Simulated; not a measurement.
# BaPbO$_{3}$: what the fields show

The calculation's input:

```
crystal:
  lattice:
    - [4.2901612244, 0.0, 0.0]
    - [0.0, 4.2901612244, 0.0]
    - [0.0, 0.0, 4.2901612244]
  atoms:
    - { symbol: Ba, position: [0.5, 0.5, 0.5] }
    - { symbol: Pb, position: [0.0, 0.0, 0.0] }
    - { symbol: O, position: [0.0, 0.5, 0.0] }
    - { symbol: O, position: [0.5, 0.0, 0.0] }
    - { symbol: O, position: [0.0, 0.0, 0.5] }
basis:
  ecutwfc: 420
kpoints:
  mp_grid: { grid: [8, 8, 8] }
hamiltonian:
  xc: pbesol
scf:
  occupations: { method: gaussian, width: 0.1 }
output:
  forces: true
  stress: true
  eigenvalues: true
  write_density: true
  write_potential: true
  elf: true
  volumetric_format: npy
relax:
  adjacent_minimum: "off"
  f_tol: 0.005
  max_steps: 80
  cell: { stress_tol: 0.05 }
```

Launched as:

```sh
dft run input.yaml --threads 2 --pin off --max-ram 5120MiB --backend cpu --events-out ev --progress --plain --runs-dir out
```

Below, planes, directions and counts refer to the conventional cell (a = 4.28 Å, b = 4.28 Å, c = 4.28 Å, α = 90.00°, β = 90.00°, γ = 90.00°).

The fields are those of the relaxed geometry.

Space group Pm-3m; a structure from a database of computed crystals, not necessarily the ambient phase.

Computed with DFT PBEsol, scalar-relativistic, plane waves, PAW.

In a PAW calculation such maps are meaningful between the atoms, not at the nuclei.

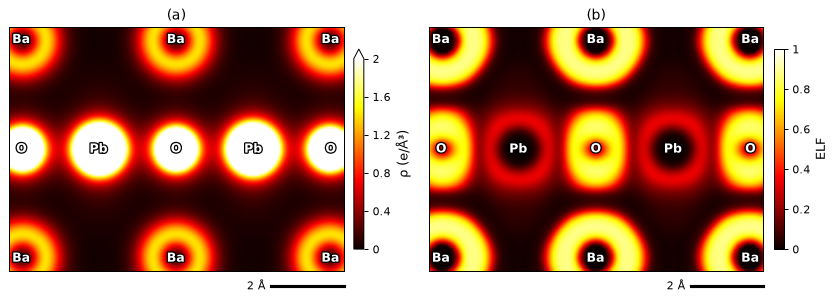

Figure 1. (a) valence charge density (pseudo); (b) ELF on the (110) plane of the conventional cell.

**What does the map show?**

The section cuts through Ba, Pb and O sites.
Pb–O (2.14 Å): the density is about 0.65 e/Å³ at the midpoint; the ELF peaks at about 0.75 in the valence shell of O, 0.6 Å from its nucleus, and drops to about 0.20 between the two atoms.
Ba–O (3.03 Å): ρ at the midpoint is about 0.13 e/Å³; the ELF is about 0.10 at the midpoint: no localised pair shows between them.
Between the atoms the lowest density in this plane is 0.03 e/Å³.
The features right at Ba lie inside the PAW spheres, where the map follows smoothed inner orbitals and isn't to be read closely.

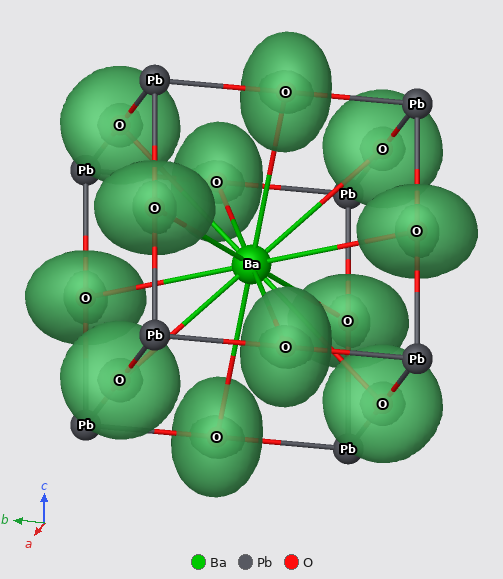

Figure 2. Isosurface of the ELF at 0.7 (green), seen at an oblique angle. Core shells and regions of very low density are left out. Sticks mark near contacts.

**Where are the electrons localised?**

At this value the surface marks out three regions wrapped around O (the valence shell of each), counted in one cell of 5 atoms. Any copies at cell faces, edges or corners count once.

**Does the calculation give a band gap?**

It is metallic or semimetallic at this level of theory: no gap opens.

The PBEsol cell relaxation behind this (5 atoms in its input) took 11 s on 2 threads of AMD EPYC 7R43 (Zen 3), with a peak memory of 0.56 GiB. The host was shared, so the time is rough. The program was a development build.
